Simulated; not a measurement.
CH4AlFSi: single-point calculation

- system: CH4AlFSi
- method: RKS PBE0-D4/def2-TZVPP

The geometry comes from this level: PBE0-D4/def2-TZVP.

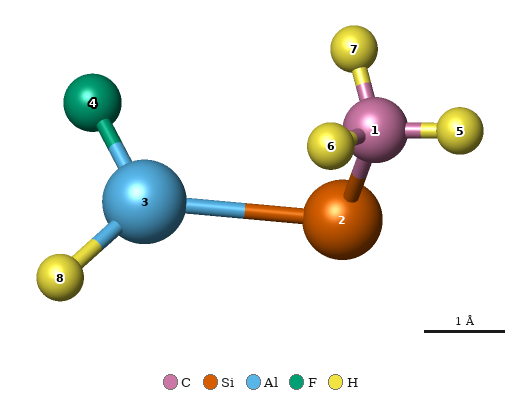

The structure (ball-and-stick view, seen at a tilt; atoms are numbered from 1 in the order of the input). Sticks mark near contacts.

Input:
```yaml
crystal:
  periodic: [false, false, false]
  atoms:
    - {symbol: C, position_ang: [-0.167332, 1.860498, 0.081021]}
    - {symbol: Si, position_ang: [-1.489859, 0.484585, 0.103506]}
    - {symbol: Al, position_ang: [0.074437, -1.472190, 0.326470]}
    - {symbol: F, position_ang: [0.461738, -1.923653, 1.879078]}
    - {symbol: H, position_ang: [-0.606262, 2.840727, -0.113415]}
    - {symbol: H, position_ang: [0.662552, 1.697013, -0.612499]}
    - {symbol: H, position_ang: [0.281221, 1.886327, 1.085503]}
    - {symbol: H, position_ang: [0.667361, -2.418804, -0.812149]}
basis:
  gaussian: {orbitals: def2-TZVPP}
hamiltonian: {xc: pbe0, dispersion: d4}
output: {orbitals: {seedname: orbitals}}
```

Command:
```bash
dft run in.yaml --threads 2 --pin off --events-out ev --progress --plain --max-ram 4352MiB
```

The program's output:
```
Functional definition: PBE0
  name "PBE0"
  cite "Adamo & Barone, J. Chem. Phys. 110, 6158 (1999) doi:10.1063/1.478522"
  cite "Perdew, Burke & Ernzerhof, Phys. Rev. Lett. 77, 3865 (1996) doi:10.1103/PhysRevLett.77.3865"
  parent pbe
  parameter a = 0.25
  parameter kappa = 0.804
  parameter beta = 0.06672455060314922
  exchange = (1 - a)*pbe_x(kappa = kappa, mu = beta*pi^2/3) + a*exact_x
  correlation = pbe_c(beta = beta)
1163 factors; their error is unknown
mean field evaluation 1: about -18277.4629 eV, gradient 6.3e1 eV
mean field evaluation 2: about -18266.8160 eV, gradient 9.5e1 eV
mean field evaluation 4: about -18285.3106 eV, gradient 5.7e0 eV
mean field evaluation 8: about -18285.3772 eV, gradient 3.2e-2 eV
mean field evaluation 16: about -18285.4089 eV, gradient 8.3e-5 eV
mean field -18285.40893994 eV, -671.9763842473 hartree, gradient 8.3e-5 eV, S^2 0.000000; 0 other end points of the search recorded, 0 dependent functions left out
reference -18285.40897291 eV, -671.9763854589 hartree; 23, 23 occupied and 179, 179 virtual orbitals, 1163 factors
Total energy: -18285.54160991 eV, -671.9812597791 hartree
```

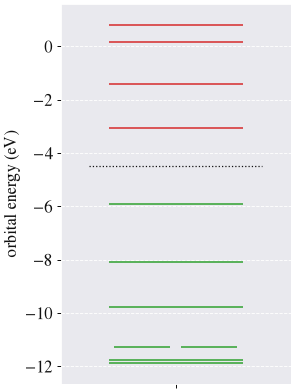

Orbital energies near the frontier; the dotted line parts filled from empty levels, and levels within 0.02 eV of each other stand side by side. Highest filled −5.89 eV, lowest empty −3.06 eV, 2.83 eV apart.

Key numbers:

- outcome: converged
- total energy: −18285.5416 eV
- mean-field energy: −18285.4090 eV
- dispersion energy: −0.1326 eV
- SCF solution under orbital rotations: stable
- HOMO: −5.89 eV
- LUMO: −3.06 eV
- hardware: 2 threads of AMD EPYC, 23 GiB of memory available, shared host
- wall time: 2.8 s (CPU time 5.2 s)
- peak memory: 0.4 GiB
